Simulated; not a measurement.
# Cost against accuracy in the optics of Ba2HN, part 2 of 2

Aim: to see which settings the spectrum of Ba2HN depends on, and what each costs.

DFT, PBEsol, plane-wave PAW, default files, scalar-relativistic, independent-particle optical response without local fields.

So far, electronic dielectric constant ε∞, mean over x, y and z (by symmetry where fewer were run): step 2 (spectrum) 7.56.

## 6. Scissors of 1.6 eV

Input file input.yaml:

```yaml
crystal:
  lattice:
    - [2.013, 1.1622060919, 6.831]
    - [-2.013, 1.1622060919, 6.831]
    - [0.0, -2.3244121838, 6.831]
  atoms:
    - { symbol: Ba, position: [0.75996, 0.75996, 0.75996] }
    - { symbol: Ba, position: [0.24004, 0.24004, 0.24004] }
    - { symbol: "N", position: [0.5, 0.5, 0.5] }
    - { symbol: H, position: [0.0, 0.0, 0.0] }
kpoints:
  mp_grid: { grid: [7, 7, 7] }
scf:
  occupations: { method: fixed }
hamiltonian:
  xc: pbesol
  pseudopotentials: { kind: paw }
output:
  optics:
    e_range: [0, 14]
    de: 0.05
    sigma: 0.1
    scissors: 1.6
    nscf_kmesh: { grid: [8, 8, 8] }
    bands: { spectra_wanted_up_to: 14 }
```

Started as:

```
$ dft run input.yaml --threads 4 --pin off --max-ram 8192MiB --backend cpu --events-out ev --progress --plain --runs-dir out
```

Numbers of over 12 decimals in the logs are rounded to 6 here.

The log of the run:

```text
[...]
Crystal: 4 atoms, lattice volume = 95.888 Å³
Basis set: ecut = 420 eV, 1895 PW (Γ), FFT grids on a1−a3, a2−a3, a3
Bands: 17, of which v1, the nominal top of the filled ones, is band 13 counted from 1 (12 counted from 0)
[...]
k-points: 44 of 343
[...]
SCF 1 converged in 10 iterations: F = -12121.629769 eV  dr2 = 5.18e-13
[...]
SCF converged after 10 iterations
Free energy (F): -12121.629769 eV
[...]
Fermi energy:    7.579657 eV
[...]
(head of the table of spectra)
# eps_inf(xx yy zz) = 5.643939 5.643939 5.639758
# eps_inf_bands = all
# eps_inf_summed_bands(xx yy zz) = 5.615316 5.615316 5.611158
# eps_inf_completed(xx yy zz) = 5.643939 5.643939 5.639758
# k_sum = mesh_cells
# eps2_relative_error = 0.0030
# eps_inf_relative_error = 0.0038
# f_sum_n_eff(xx yy zz) = 23.373044 23.373044 23.390299 of n_electrons = 26.000000
# f_sum_n_eff_momentum_only(xx yy zz) = 21.208380 21.208380 21.195287
# n_bands = 56
# n_bands_set_by = photon_energy
# valid_up_to_ev = 22.510086
# evaluated_top_ev = 52.350000
# all_electron_strengths = true
# band_completion = completed
# lanczos_steps = 8
# wanted_up_to_ev = 14.000000
# change_inside_cells = 0.0004 (estimated)
```

It took 2.3 min on 4 threads of Intel Xeon at 2.50GHz (Skylake/Cascade Lake), shared host; peak memory 1.5 GiB.

Read-outs, printed or worked out from the files:

* electronic dielectric constant ε∞, mean over x, y and z (by symmetry where fewer were run): 5.643
* absorption onset, first axis (α over 10⁴ cm⁻¹, or the direct gap if that lies higher): 2.916 eV
* main peak of Im epsilon, first axis: 4.642 eV
* photocurrent from vertical transitions in a film 500 nm thick on a perfect mirror (two passes), AM1.5G, no front reflection, all carriers collected: 2.331 mA/cm²
* least direct gap on the mesh: 2.916 eV
* bands summed: 56
* spectra valid up to: 22.51 eV
* program's estimate of the k-sum error in Im epsilon: 0.3 %
* electrons in the f-sum: 23.37

The Im ε, E ∥ x or y has structure finer than the step of the table below, so its rows give means over 0.5 eV, whole bins alone (the curve runs from 0 to 14 eV). Peaks (eV: height): base run 2.30: 7.91, 3.05: 7.97, 3.80: 6.51, 4.70: 7.52, 13.60: 3.26; scissors of 1.6 eV 3.90: 7.91, 4.65: 7.97, 5.40: 6.51, 6.30: 7.52.

The runs together, line E ∥ x or y. Table of Im ε, E ∥ x or y by photon energy; means over each step:

```
photon energy (eV)  base run  scissors of 1.6 eV
               0.5         0                   0
               1.0    0.0158                   0
               1.5      1.53                   0
               2.0      4.70                   0
               2.5      7.24              6.9e-4
               3.0      7.19                1.00
               3.5      5.87                3.84
               4.0      5.09                7.30
               4.5      5.85                7.24
               5.0      5.85                5.94
               5.5      4.76                5.49
               6.0      3.96                5.20
               6.5      3.10                6.31
               7.0      3.24                4.80
               7.5      3.24                4.28
               8.0      2.63                3.17
               8.5      1.83                3.15
               9.0      1.54                3.34
               9.5      2.04                2.73
              10.0      1.32                1.98
              10.5     0.750                1.54
              11.0     0.533                2.02
              11.5     0.694                1.51
              12.0     0.908               0.822
              12.5     0.587               0.522
              13.0     0.995               0.660
              13.5      3.05               0.863
```

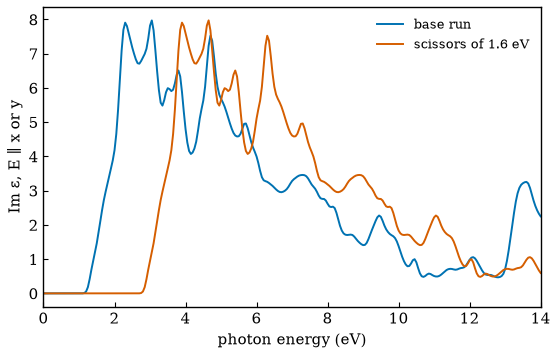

Im ε, E ∥ x or y, plotted against photon energy.

ε∞ goes from 7.56 to 5.64, the least direct gap goes from 1.32 to 2.92 eV, the onset goes from 1.32 to 2.92 eV and the main peak goes from 3.04 to 4.64 eV, at about the same cost.

## 7. Scissors of 2 eV

The gap is opened by hand; the transitions move up and the static response falls.

Changes to input.yaml since step 6:

```diff
@@ -22,3 +22,3 @@
     sigma: 0.1
-    scissors: 1.6
+    scissors: 2.0
     nscf_kmesh: { grid: [8, 8, 8] }
```

The log of the run:

```text
[...]
Crystal: 4 atoms, lattice volume = 95.888 Å³
Basis set: ecut = 420 eV, 1895 PW (Γ), FFT grids on a1−a3, a2−a3, a3
Bands: 17, of which v1, the nominal top of the filled ones, is band 13 counted from 1 (12 counted from 0)
[...]
k-points: 44 of 343
[...]
SCF 1 converged in 10 iterations: F = -12121.629769 eV  dr2 = 5.18e-13
[...]
SCF converged after 10 iterations
Free energy (F): -12121.629769 eV
[...]
Fermi energy:    7.579657 eV
[...]
(head of the table of spectra)
# eps_inf(xx yy zz) = 5.351753 5.351753 5.345132
# eps_inf_bands = all
# eps_inf_summed_bands(xx yy zz) = 5.323433 5.323433 5.316836
# eps_inf_completed(xx yy zz) = 5.351753 5.351753 5.345132
# k_sum = mesh_cells
# eps2_relative_error = 0.0030
# eps_inf_relative_error = 0.0038
# f_sum_n_eff(xx yy zz) = 23.373044 23.373044 23.390299 of n_electrons = 26.000000
# f_sum_n_eff_momentum_only(xx yy zz) = 21.208380 21.208380 21.195287
# n_bands = 56
# n_bands_set_by = photon_energy
# valid_up_to_ev = 22.910086
# evaluated_top_ev = 52.750000
# all_electron_strengths = true
# band_completion = completed
# lanczos_steps = 8
# wanted_up_to_ev = 14.000000
# change_inside_cells = 0.0004 (estimated)
```

Elapsed: 2.2 min, on 4 threads; peak memory 1.5 GiB.

Numbers from this step:

| Item | Value |
| --- | --- |
| electronic dielectric constant ε∞, mean over x, y and z (by symmetry where fewer were run) | 5.350 |
| absorption onset, first axis (α over 10⁴ cm⁻¹, or the direct gap if that lies higher) | 3.316 eV |
| main peak of Im epsilon, first axis | 5.042 eV |
| photocurrent from vertical transitions in a film 500 nm thick on a perfect mirror (two passes), AM1.5G, no front reflection, all carriers collected | 0.7797 mA/cm² |
| least direct gap on the mesh | 3.316 eV |
| spectra valid up to | 22.91 eV |

The Im ε, E ∥ x or y has structure finer than the step of the table below, so its rows give means over 0.5 eV, whole bins alone (the curve runs from 0 to 14 eV). Peaks (eV: height): base run 2.30: 7.91, 3.05: 7.97, 3.80: 6.51, 4.70: 7.52, 13.60: 3.26; scissors of 2 eV 4.30: 7.91, 5.05: 7.97, 5.80: 6.51, 6.70: 7.52.

The runs together, line E ∥ x or y. Table of Im ε, E ∥ x or y by photon energy; means over each step:

```
photon energy (eV)  base run  scissors of 2 eV
               0.5         0                 0
               1.0    0.0158                 0
               1.5      1.53                 0
               2.0      4.70                 0
               2.5      7.24                 0
               3.0      7.19            0.0158
               3.5      5.87              1.53
               4.0      5.09              4.70
               4.5      5.85              7.24
               5.0      5.85              7.19
               5.5      4.76              5.87
               6.0      3.96              5.09
               6.5      3.10              5.85
               7.0      3.24              5.85
               7.5      3.24              4.76
               8.0      2.63              3.96
               8.5      1.83              3.10
               9.0      1.54              3.24
               9.5      2.04              3.24
              10.0      1.32              2.63
              10.5     0.750              1.83
              11.0     0.533              1.54
              11.5     0.694              2.04
              12.0     0.908              1.32
              12.5     0.587             0.750
              13.0     0.995             0.533
              13.5      3.05             0.694
```

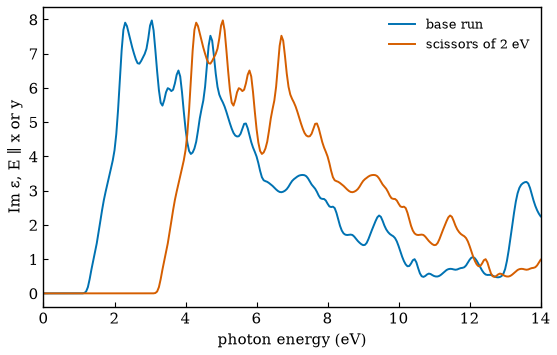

Im ε, E ∥ x or y against photon energy.

ε∞ goes from 7.56 to 5.35, the least direct gap goes from 1.32 to 3.32 eV, the onset goes from 1.32 to 3.32 eV and the main peak goes from 3.04 to 5.04 eV, at about the same cost.

## 8. Cost and result

Times are for 4 threads of Intel Xeon at 2.50GHz (Skylake/Cascade Lake), shared host. The runs compared:

```
no.                 run  absorption onset, first axis (α over 10⁴ cm⁻¹, or the direct gap if that lies higher) (eV)  electronic dielectric constant ε∞, mean over x, y and z (by symmetry where fewer were run)  main peak of Im epsilon, first axis (eV)     time  memory (GiB)
  1            spectrum                                                                                       1.316                                                                                       7.565                                     3.042  2.2 min           1.5
  2  scissors of 0.4 eV                                                                                       1.716                                                                                       6.912                                     3.442  2.1 min           1.5
  3  scissors of 0.8 eV                                                                                       2.116                                                                                       6.402                                     3.842  2.1 min           1.4
  4  scissors of 1.2 eV                                                                                       2.516                                                                                       5.987                                     4.242  2.1 min           1.5
  5  scissors of 1.6 eV                                                                                       2.916                                                                                       5.643                                     4.642  2.3 min           1.5
  6    scissors of 2 eV                                                                                       3.316                                                                                       5.350                                     5.042  2.2 min           1.5
```

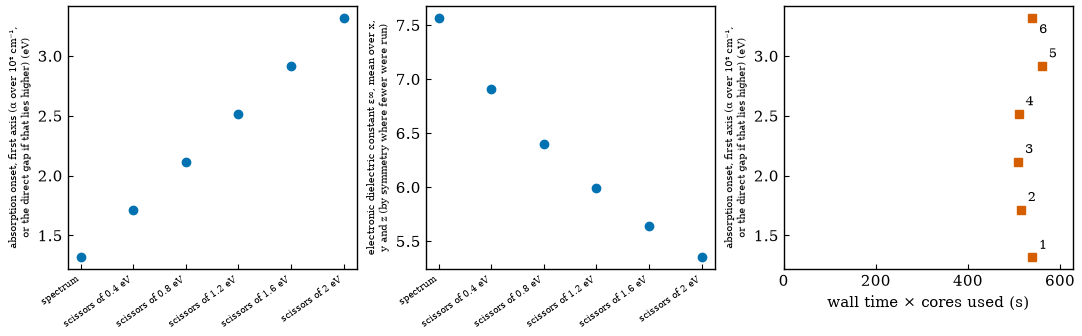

The series as plots; the last panel sets the first result against cost, with the runs numbered as in the table.

## 9. Results

```
electronic dielectric constant ε∞, mean over x, y and z (by symmetry where fewer were run) (independent particles)                                  : 7.56
absorption onset, first axis (α over 10⁴ cm⁻¹, or the direct gap if that lies higher)                                                               : 1.32 eV
main peak of Im epsilon, first axis                                                                                                                 : 3.04 eV
centre of weight of the strongest loss peak in the window, first axis                                                                               : 10.4 eV
photocurrent from vertical transitions in a film 500 nm thick on a perfect mirror (two passes), AM1.5G, no front reflection, all carriers collected : 34.7 mA/cm²
```

What this shows: ε∞ moves most in “scissors of 2 eV” (-29 %), “scissors of 1.6 eV” (-25 %) and “scissors of 1.2 eV” (-21 %). Absorption passes 10⁴ cm⁻¹ from the direct gap on, 1.32 eV, in the infrared, so it absorbs across the visible. Across the runs of step 8 the absorption onset, first axis (α over 10⁴ cm⁻¹, or the direct gap if that lies higher) runs from 1.32 eV (spectrum) to 3.32 eV (scissors of 2 eV). Excitons and phonon-assisted transitions are missing, and so are local fields; PBEsol gaps are as a rule too small, which pulls the onset down and ε∞ up. In the base run ε includes the program's bounded estimate of what the bands above those summed add. Spin-orbit coupling is left out although heavy atoms are present.

[Logs are printed without paths, hosts, clocks, repeated set-up lines and the standing remarks that a program may print on its own settings, such as how far it seeks lower states.]

[Hosts, paths, dates, database ids (printed as entryN), source tags and the programs' standing remarks are cut or masked in the printed files.]
